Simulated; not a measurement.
# Na: crystal structure

Na, tetragonal, space group I4/mmm (No. 139), with a = 3.620 Å and c = 5.086 Å. The picture shows the structure after relaxing cell and atoms with LDA.

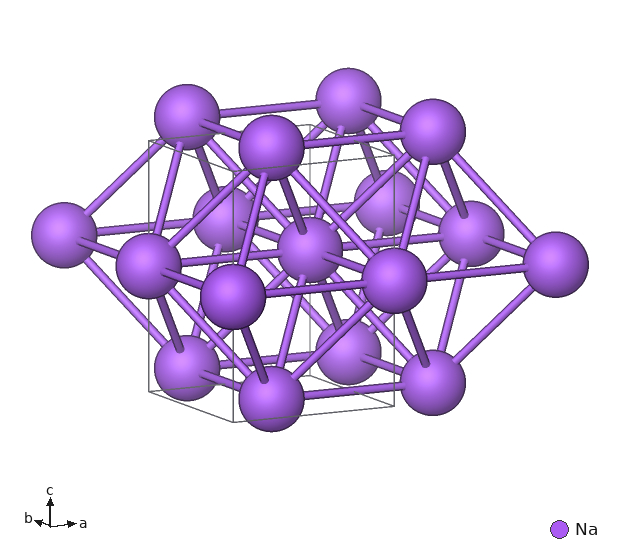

Thin lines mark the conventional cell.

Around each Na lie twelve Na, at the corners of a cuboctahedron, 3.61–3.62 Å away.

With 2 formula units in a cell of 66.7 Å³ the density is 1.15 g/cm³. This is not the usual form of Na, which has the space group Im3̄m.

Measured cost: 17 s on 4 threads of Arm Neoverse V1, shared host (cell relaxation, LDA, Na, 1 atom, k-mesh 14×14×14, cutoff 420 eV).
